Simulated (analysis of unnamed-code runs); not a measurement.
# Levels of Ge_Se in a monolayer of GeSe

Ge on a Se site (Ge_Se) in a single layer of GeSe, cut from the Pnma crystal, in a cell of 36 atoms before the defect (PBEsol). None of the levels drawn is filled.

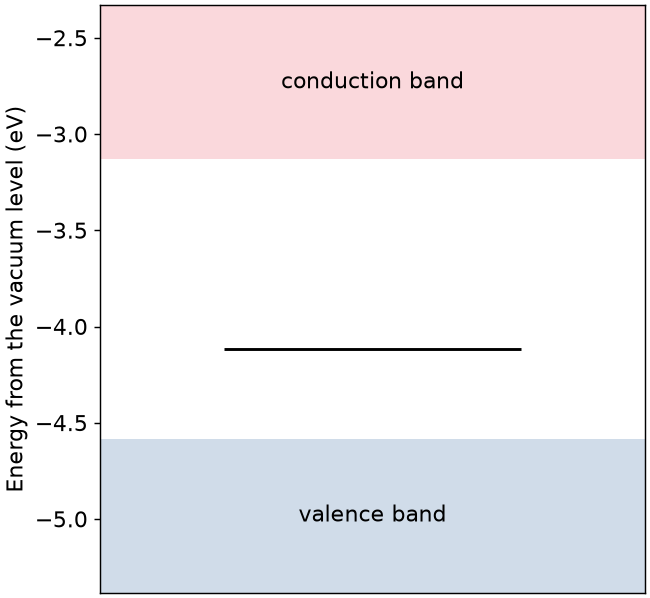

The host's gap runs from 4.58 to 3.13 eV below the vacuum, so it is 1.45 eV wide. PBEsol makes the gap too small as a rule. More than 0.15 eV from its edges the defect has no filled level, and one empty one, 0.46 eV above the valence edge. The neutral defect costs 1.46 eV under Ge-rich and 2.17 eV under Se-rich conditions. Two more levels (two filled) lie closer to the band edges and are left out, since in such a cell they can't be told from the host's. The layer was cut from the bulk crystal; whether it can stand alone isn't tested. These are one-particle levels of the neutral defect at the zone centre; they show where charge could go, not at which Fermi level the charge changes.

Unless a measurement is named, the values are calculated.

Wall times in the study that this comes from, which may hold more runs than are used here (PBEsol, cutoff 420 eV), all on 4 threads of Intel Xeon 6975P-C (Granite Rapids), shared host:

| run | formula | atoms | k-mesh | wall time |
| --- | --- | --- | --- | --- |
| cell relaxation | GeSe | 4 | 8×9×1 | 37 s |
| SCF | GeSe | 36 | 1×1×1 | 6.1 s |
| relaxation of atoms | GeSe | 36 | 1×1×1 | 23 s |
| SCF and bands | GeSe | 4 | 3×3×1 | 11 s |
| relaxation of atoms | Ge19Se17 | 36 | 1×1×1 | 53 s |
| SCF and DOS | Ge19Se17 | 36 | 1×1×1 | 34 s |
